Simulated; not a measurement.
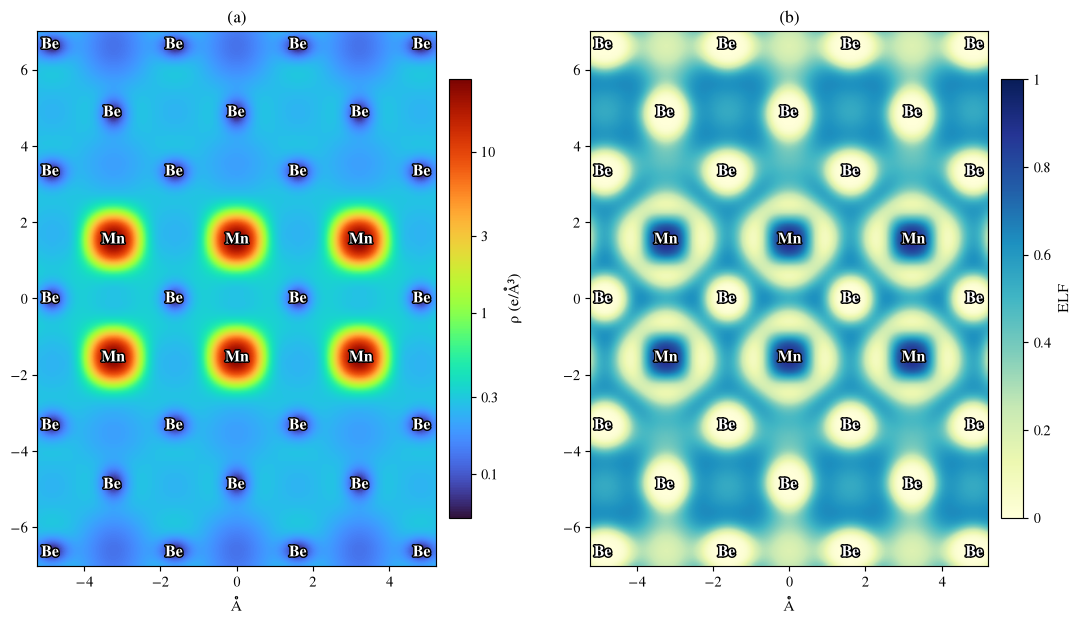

*MnBe$_{3}$ (interface cell). (a) valence electron density; (b) electron localisation function on the (100) plane of the calculation cell.*

Computed pressure about −6 GPa in this cell; computed without spin polarisation.

Method: DFT PBE, scalar-relativistic, plane waves, PAW.

```yaml
crystal:
  lattice:
    - [3.24894, 0.00000, 0.00000]
    - [0.00000, 3.24894, 0.00000]
    - [0.00000, 0.00000, 13.32165]
  atoms:
    - { symbol: Be, position: [0.00000, 0.50000, 0.12500] }
    - { symbol: Be, position: [0.50000, 0.00000, 0.12500] }
    - { symbol: Be, position: [0.50000, 0.50000, 0.99140] }
    - { symbol: Mn, position: [0.00000, 0.00000, 0.00886] }
    - { symbol: Be, position: [0.00000, 0.50000, 0.37500] }
    - { symbol: Be, position: [0.50000, 0.00000, 0.37500] }
    - { symbol: Be, position: [0.50000, 0.50000, 0.25860] }
    - { symbol: Mn, position: [0.00000, 0.00000, 0.24114] }
    - { symbol: Be, position: [0.00000, 0.50000, 0.62500] }
    - { symbol: Be, position: [0.50000, 0.00000, 0.62500] }
    - { symbol: Mn, position: [0.50000, 0.50000, 0.50886] }
    - { symbol: Be, position: [0.00000, 0.00000, 0.49140] }
    - { symbol: Be, position: [0.00000, 0.50000, 0.87500] }
    - { symbol: Be, position: [0.50000, 0.00000, 0.87500] }
    - { symbol: Mn, position: [0.50000, 0.50000, 0.74114] }
    - { symbol: Be, position: [0.00000, 0.00000, 0.75860] }
```

### What do the fields say about this system?

The section cuts through Be and Mn sites. Mn–Be (2.24 Å): ρ is about 0.39 e/Å³ halfway; the ELF is about 0.30 at the midpoint; no shared electron pair shows on this line. Be–Be (2.25 Å): ρ at the midpoint is about 0.26 e/Å³; the ELF reaches about 0.60 near the midpoint. Mn–Be (2.41 Å): ρ is about 0.32 e/Å³ halfway; the ELF is about 0.35 at the midpoint. Between the atoms the lowest density in this plane is 0.13 e/Å³. The features right at Mn lie inside the PAW spheres, where the map follows smoothed inner orbitals and isn't to be read closely.

Timing: the PBE single point behind this (16 atoms in its input) needed 14 s of wall time on 4 threads of Intel Xeon 6975P-C (Granite Rapids), with a peak memory of 1.3 GiB. Launch command: `dft run input.yaml --threads 4 --pin off --max-ram 9216MiB --backend cpu --events-out ev --progress --plain --runs-dir out`. The host was shared with other jobs. The program was a development build.
